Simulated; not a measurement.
# Where Lu_Ca puts its levels in the gap of CaO (Fm-3m)

Charge states of Lu_Ca in CaO (Fm-3m), set against the band edges. Model: a cell of 54 host atoms with 1 Ca taken out and 1 Lu put in.

Program: an electronic-structure code. Level of theory: place-levels on r2SCAN runs: charge-transition levels and formation energies with image-charge correction and potential alignment at the atomic sites; PAW set soft_1. Results are calculated unless marked as measured.

### 1. The structure

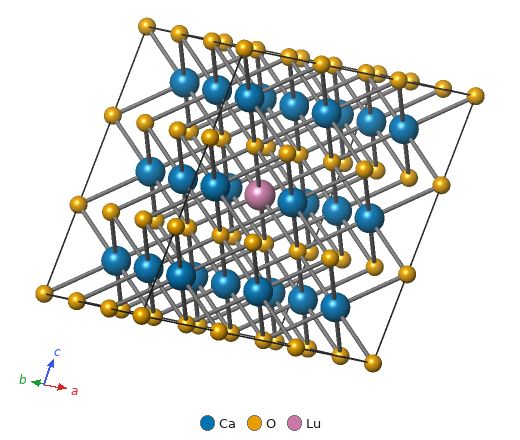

The starting structure, seen from a free direction (calcium blue, oxygen orange, lutetium pink). Bonds to atoms that aren't drawn are left out. Some periodic images of atoms are drawn too.

The cell holds 54 atoms: 26 Ca, 27 O and 1 Lu. Its edges and angles: a = 10.173 Å, b = 10.173 Å, c = 10.173 Å, α = 60.0°, β = 60.0°, γ = 60.0°. It derives from CaO (space group Fm-3m). Nearest the centre at fractional (0.667, 0.667, 0.333): Lu51 at 0.00 Å, O28 at 2.40 Å, O44 at 2.40 Å, O32 at 2.40 Å, O34 at 2.40 Å, O46 at 2.40 Å, O50 at 2.40 Å, Ca21 at 3.39 Å.

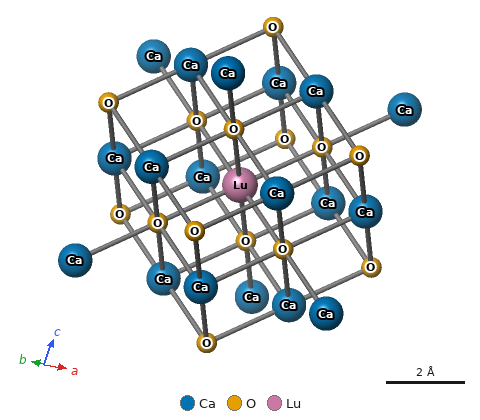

The atoms within 5 Å of the centre.

Coordinates:

```xyz
54
Lattice="0.0000 7.1931 7.1931 7.1931 0.0000 7.1931 7.1931 7.1931 0.0000" Properties=species:S:1:pos:R:3 pbc="T T T"
Ca    0.0000    0.0000    0.0000
O     2.3977    2.3977    2.3977
Ca    2.3977    2.3977    0.0000
O     4.7954    4.7954    2.3977
Ca    4.7954    4.7954    0.0000
O     7.1931    7.1931    2.3977
Ca    2.3977    0.0000    2.3977
O     4.7954    2.3977    4.7954
Ca    4.7954    2.3977    2.3977
O     7.1931    4.7954    4.7954
Ca    7.1931    4.7954    2.3977
O     9.5908    7.1931    4.7954
Ca    4.7954    0.0000    4.7954
O     7.1931    2.3977    7.1931
Ca    7.1931    2.3977    4.7954
O     9.5908    4.7954    7.1931
Ca    9.5908    4.7954    4.7954
O    11.9885    7.1931    7.1931
Ca    0.0000    2.3977    2.3977
O     2.3977    4.7954    4.7954
Ca    2.3977    4.7954    2.3977
O     4.7954    7.1931    4.7954
Ca    4.7954    7.1931    2.3977
O     7.1931    9.5908    4.7954
Ca    2.3977    2.3977    4.7954
O     4.7954    4.7954    7.1931
Ca    4.7954    4.7954    4.7954
O     7.1931    7.1931    7.1931
Ca    7.1931    7.1931    4.7954
O     9.5908    9.5908    7.1931
Ca    4.7954    2.3977    7.1931
O     7.1931    4.7954    9.5908
Ca    7.1931    4.7954    7.1931
O     9.5908    7.1931    9.5908
Ca    9.5908    7.1931    7.1931
O    11.9885    9.5908    9.5908
Ca    0.0000    4.7954    4.7954
O     2.3977    7.1931    7.1931
Ca    2.3977    7.1931    4.7954
O     4.7954    9.5908    7.1931
Ca    4.7954    9.5908    4.7954
O     7.1931   11.9885    7.1931
Ca    2.3977    4.7954    7.1931
O     4.7954    7.1931    9.5908
Ca    4.7954    7.1931    7.1931
O     7.1931    9.5908    9.5908
Ca    7.1931    9.5908    7.1931
O     9.5908   11.9885    9.5908
Ca    4.7954    4.7954    9.5908
O     7.1931    7.1931   11.9885
Lu    7.1931    7.1931    9.5908
O     9.5908    9.5908   11.9885
Ca    9.5908    9.5908    9.5908
O    11.9885   11.9885   11.9885
```

Screening for the image-charge correction: ε∞ = 3.85, ε0 = 16.67, computed on the host (DFPT, PBEsol, on the r2SCAN cell), and a cell off the functional's own equilibrium shifts the ionic part.

The cell's shortest repeat is 10.2 Å.

### 2. Charge states

A transition level is the Fermi level at which two charge states cost the same, so each charge needs its own total energy, at its own relaxed structure.

Random displacements of about 0.05 Å break the site symmetry at the start, so that the relaxation can reach a distorted minimum if there is one. Forces are taken at one point at (¼, ¼, ¼). The cell holds 1 electron fewer than the neutral one, with a uniform background that keeps it neutral on the whole.

The sampling was tested on the host first: at the k-points planned (1x1x1 shifted 0.25 0.25 0.25) its energy lies 0.005 eV an atom from the dense-mesh value, under the bound of 0.02 eV set for this test; that bounds the host's error, not the defect's.

One of the inputs; charge, spin and start change from state to state.

qp1.relax/input.yaml

```yaml
crystal:
  lattice:
    - [0.0, 2.39769239, 2.39769239]
    - [2.39769239, 0.0, 2.39769239]
    - [2.39769239, 2.39769239, 0.0]
  atoms:
    - { symbol: Ca, position: [0.0, 0.0, 0.0] }
    - { symbol: O, position: [0.5, 0.5, 0.5] }
  supercell: [3, 3, 3]
  defects: [{ substitution: { at: 50, symbol: Lu } }]
total_charge: 1
basis:
  ecutwfc: 500
  xc_grid: 2
hamiltonian:
  xc: r2scan
  pseudopotentials: { kind: paw, paw: { folder: soft_1 } }
kpoints:
  mp_grid: { grid: [1, 1, 1], shift: [0.25, 0.25, 0.25] }
scf:
  occupations: { method: fixed }
  max_iter: 80
output:
  forces: true
  charged_corrections: { epsilon: 3.85, static_epsilon: 16.67 }
relax:
  f_tol: 0.02
  max_steps: 80
  random_displacement: { amplitude: 0.05, seed: 9826 }
checkpoint:
  write: "../qp1.relax.run"
  compress: false
  write_wavefunctions: true
  write_every: 100000
```

Started as:

```
$ dft run input.yaml --threads 4 --pin off --max-ram 7536MiB --backend cpu --events-out ev --progress --plain --runs-dir out
```

The relaxed structure is kept and the sampling changed to a 2×2×2 shifted mesh.

The run of this state that the levels use, under r2SCAN:

qp1.point/input.yaml

```yaml
crystal:
  checkpoint: "../qp1.relax.run"
  host: checkpoint
total_charge: 1
basis:
  ecutwfc: 500
  xc_grid: 2
hamiltonian:
  xc: r2scan
  pseudopotentials: { kind: paw, paw: { folder: soft_1 } }
kpoints:
  mp_grid: { grid: [2, 2, 2], shift: [0.5, 0.5, 0.5] }
scf:
  occupations: { method: fermi_dirac, width: 0.01 }
  max_iter: 80
output:
  forces: true
  eigenvalues: true
  charged_corrections:
    epsilon: 3.85
    static_epsilon: 16.67
    defect_position: [0.666667, 0.666667, 0.333333]
  eigenstates: { localisation: true }
  populations: true
  band_densities: [{ bands: [v1, v1] }, { bands: [c1, c1] }]
  write_density: true
  write_potential: true
  volumetric_format: npy
  elf: true
checkpoint:
  read: "../qp1.relax.run"
  write: "../qp1.point.run"
  compress: false
  write_wavefunctions: false
  write_every: 100000
```

Relaxations under r2SCAN at one point at (¼, ¼, ¼); times on 4 threads of Intel Xeon Platinum 8259CL at 2.50GHz (Skylake/Cascade Lake), shared host:

```tsv
charge	moment (μB)	occupations	outcome	steps	largest displacement against the far atoms (Å)	time
0	1	fixed	converged	8	0.12	6.4 min
+1	0	fixed	converged	5	0.12	1.9 min
```

Single points under r2SCAN at a 2×2×2 shifted mesh; times on 4 threads of Intel Xeon Platinum 8259CL at 2.50GHz (Skylake/Cascade Lake), shared host:

```tsv
charge	moment (μB)	occupations	outcome	time
0	1	fermi-dirac	converged	4.8 min
+1	0	fermi-dirac	converged	2.2 min
```

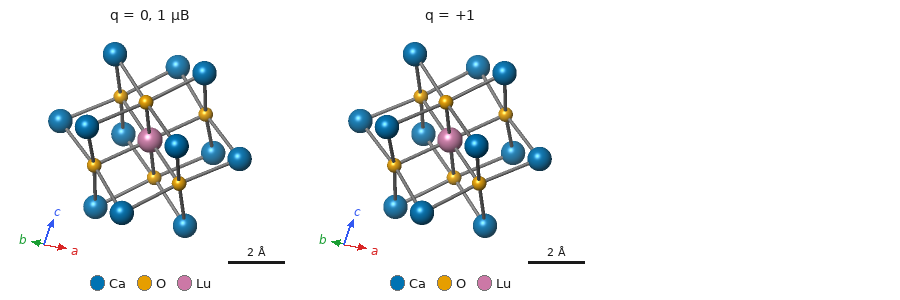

The structures near the centre after relaxation with r2SCAN, by charge.

Distances (Å) from Lu51 to the nearest atoms after relaxation with r2SCAN:

```tsv
charge	moment (μB)	1.	2.	3.	4.	5.	6.
0	1	O 2.28	O 2.28	O 2.28	O 2.28	O 2.28	O 2.28
+1	0	O 2.28	O 2.28	O 2.28	O 2.28	O 2.28	O 2.28
```

### 3. place-levels, r2SCAN

A charged cell interacts with its images and the background, and its potential has another zero than the host's. place-levels removes the first by a point-charge model, screened by the static dielectric constant since the ions have relaxed around the charge, and the second by comparing potentials at atoms far from the defect.

The host is a run of the defect-free crystal in the same cutoffs, grids and k-points, so that basis and sampling errors cancel in part in the differences. The host is run in a cell of 2 atoms on a matching mesh. Its band edges are searched through the zone by a band path, so the gap is smaller than, or equal to, that on the mesh. Chemical potentials are energies per atom of Ca (fcc) and Lu (hcp), run with the same functional and cutoff.

levels.point.yaml

```yaml
host:
  run: host.point.run
states: [q0_M1.point.run, qp1.point.run]
geometry_from:
  q0_M1.point.run: q0_M1.relax.run
  qp1.point.run: qp1.relax.run
chemical_potentials:
  Ca:
    energy: -1821.671293
    dataset: <sha256 of the dataset>
  Lu:
    energy: -14744.268682
    dataset: "<sha256 of the dataset>"
epsilon: 3.85
static_epsilon: 16.67
vertical:
  - { from: qp1.point.run, to: qp1.point_neutral.run }
```

Started as:

```
$ dft place-levels levels.point.yaml -- --threads 4 --pin off --max-ram 7536MiB
```

Numbers of over 12 decimals in the logs are rounded to 6 here.

The program printed:

```text
[... repeated set-up lines and file paths are left out, and long positions are rounded to six places ...]
(+1/0) 4.228 eV above the valence edge (+4.294 eV without the band-filling correction), in the conduction band
formation energy of charge +1: -3.717 eV with the Fermi level at the valence edge
formation energy of charge 0: +0.511 eV with the Fermi level at the valence edge
vertical +1 to 0: no energy, since no alignment is typed
  the change from vertical[0].from (qp1.point.run) to vertical[0].to (qp1.point_neutral.run): by its potential at epsilon 3.85 it is spread over the cell along a vector, with an rms radius of about 6.9 Å (4.0 4.0 4.0 Å across the planes of the cell's [...]
  edges by r2scan, gap 4.197 eV; the host is sampled to repeats of 20.35 Å
  the defect's cells are sampled to repeats of 20.35 Å, like sampling
  charge +1: -77574.2818 eV with its correction of +0.389 eV, at epsilon 16.67, aligned at sites: +0.2510 eV, mean over 21 atomic sites at or beyond 5.09 Å from the defect at [0.6667, 0.6667, 0.3333], with +0.000000 for the charge's moments and without [...]
  charge 0: +0.000 eV for its dipole among its images, +0.000 omitted
  states[0] (q0_M1.point.run): levels filled in part (TS 0.003 eV): its energy is of no whole electron's
  of states[1] (qp1.point.run): how wide its charge is, is not read beside other atoms or cores, and a band state would take no correction. [...]
  of states[0] (q0_M1.point.run): a band-filling correction moves a carrier to the host's band edge, which changes its energy by -0.067 eV; [...]
  of vertical[0].from (qp1.point.run): it parts from the run at its places by a charge that spreads by about 4 Å along one vector (1.4 Å or more is wide), by its potential at epsilon 3.85, taken for that of held ions (one typed too small widens it), where the [...]
  vertical[0].to (qp1.point_neutral.run): levels filled in part (TS 0.004 eV): its energy is of no whole electron's
  of vertical[0].to (qp1.point_neutral.run): its moments are held at its close (magnetization.spin_locking), by a field of 0.093 eV a Bohr magneton, and its energy and levels are of the state that this holds: a run that lets them go can end lower; [...]
```

The job ended after 0.31 s (4 threads of Intel Xeon Platinum 8259CL at 2.50GHz (Skylake/Cascade Lake), shared host).

Levels between the charges placed, in eV above the valence top:

```tsv
	gap (eV)	(+1/0)
r2SCAN	4.20	4.23
```

Corrections by state:

```tsv
charge	moment (μB)	image terms and alignment (eV)	band filling (eV)	ε used	over the lowest of its charge, as the program ranks them, band filling apart (eV)
+1	0.0	0.389	-	16.67	0.000
0	1.0	0.000	-0.067	-	0.000
```

The charged structures listed were also run neutral, and place-levels reads from each pair, by the potential or the spins, how wide the charge is by which they differ; that can be the carrier of either run.

```tsv
charge	rms radius (Å)	spread where it is widest against the cell (Å)	wide from (Å)	reading
+1	6.9	4.01	1.44	wide
```

The neutral runs of these pairs need not share the spin of the lowest neutral state, and very wide values only mean spread over the cell.

From the program's caveats on the states, each cut to its opening words:

- charge +1: how wide its charge is, is not read beside other atoms or cores, and a band state would take no correction
- charge +1, 0 (1 μB): its alignment with the host at atomic sites is doubtful: the cell is too small to show whether the defect's potential has decayed: take a larger one
- charge 0 (1 μB): a band-filling correction moves a carrier to the host's band edge, which changes its energy by -0.067 eV
- charge 0 (1 μB): its moments are held at its close (magnetization.spin_locking), by a field of 0.090 eV a Bohr magneton, and its energy and levels are of the state that this [...]
- charge 0 (1 μB): flagged: stability check not made

Chemical potentials of the elements' reference phases, run alike. Formation energies (elemental references), with the Fermi level at the valence top and at the conduction bottom (gap 4.20 eV):

```tsv
charge	at valence top (eV)	at conduction bottom (eV)	correction included (eV)
+1	-3.72	0.48	0.39
0	0.51	0.51	-0.07
```

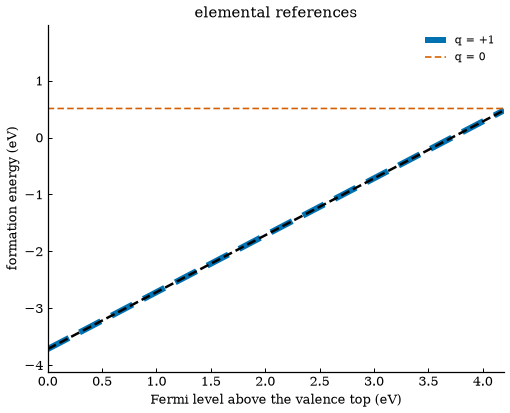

Formation energy against Fermi level; the thick line follows the lowest charge state.

The charge transition levels (eV, zero at the valence-band top of the host):

```tsv
	conduction bottom	valence top
Lu_Ca	4.20	0.00
```

```tsv
	level	energy (eV)
Lu_Ca	(+1/0)	4.23
```

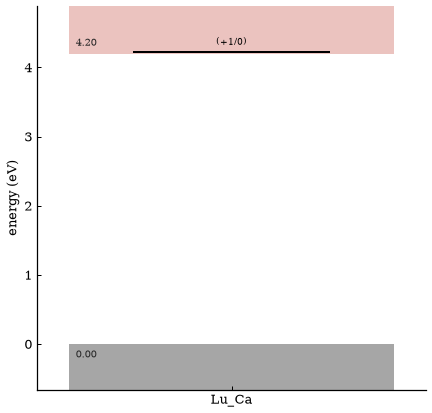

Charge transition levels. Shaded: valence and conduction bands.

### 4. The same at the relaxations' own k-points

The relaxations' own energies give the levels at their sampling, for comparison.

levels.relax_mesh.yaml

```yaml
host:
  run: host.relax.run
states: [q0_M1.relax.run, qp1.relax.run]
chemical_potentials:
  Ca:
    energy: -1821.671293
    dataset: <sha256 of the dataset>
  Lu:
    energy: -14744.268682
    dataset: "<sha256 of the dataset>"
```

Started as:

```
$ dft place-levels levels.relax_mesh.yaml -- --threads 4 --pin off --max-ram 7536MiB
```

The program printed:

```text
[...]
formation energy of charge +1: -3.702 eV with the Fermi level at the valence edge
formation energy of charge 0: +0.521 eV with the Fermi level at the valence edge
  edges by r2scan, gap 4.183 eV; the host is sampled to repeats of 10.17 Å
[... the lines on each state left out ...]
```

It took 0.15 s on 4 threads.

Levels between neighbouring charges, in eV above the valence top:

```tsv
	gap (eV)	(+1/0)
one point at (¼, ¼, ¼)	4.18	4.22
a 2×2×2 shifted mesh	4.20	4.23
```

Going from one point at (¼, ¼, ¼) to a 2×2×2 shifted mesh moves formation energies against the elements by up to 0.01 eV; band-filling terms, which differ between samplings, are in these energies.

### 5. Results

- gap of the host: 4.20 eV (r2SCAN)
- level (plus 1/0): 4.23 eV above the valence top, past the conduction bottom (4.29 eV above the valence top without the band-filling term)
- lowest of the charges placed, just above the valence top (0.02 eV): +1
- lowest of the charges placed, just below the conduction bottom (0.02 eV): +1
- lowest formation energy at mid-gap of the charges run, elemental references: -1.62 eV

**Reading.** Of the charges placed (0 and +1), +1 is the lowest from 0.02 eV above the valence top to 0.02 eV below the conduction bottom, a gap of 4.20 eV. Charges above +1 and below 0 were not placed, so these runs say nothing of levels that involve them. States placed: +1 at 0 μB; 0 at 1 μB. Other spin states or structures, where not listed, weren't placed. The program finds carriers beyond a band edge of the host and adds a band-filling term at charge 0 (-0.07 eV); steps to such a charge show no bound level, and a defect level inside a band would be read the same way. Lu is taken at its element; compounds, which aren't counted here, bound the chemical potentials and would shift these formation energies. Going from one point at (¼, ¼, ¼) to a 2×2×2 shifted mesh moves formation energies against the elements by up to 0.01 eV; band-filling terms, which differ between samplings, are in these energies. The program doubts the alignment of potentials for at least one state, a sign that the cell is small. Limits: r2SCAN makes the gap too small and tends to spread out bound carriers; where a gas molecule sets a chemical potential or the host's formation energy, its binding is uncorrected; spin–orbit coupling, which can matter with heavy atoms, is left out.

[Logs are printed without paths, hosts, clocks, repeated set-up lines and the standing remarks that a program may print on its own settings, such as how far it seeks lower states.]

[Hosts, paths, dates, database ids (printed as entryN), source tags and the programs' standing remarks are cut or masked in the printed files.]

[Where a table of states has a column of steps, it counts the stored structures, which are thinned; the runs took as many ionic steps or more.]

[A defect's name tells the site on which it was built; relaxed atoms can leave that site.]

[For some hosts the program warned that the k-mesh of the response run may be too coarse for force constants and the static dielectric constant; such warnings are not shown here.]
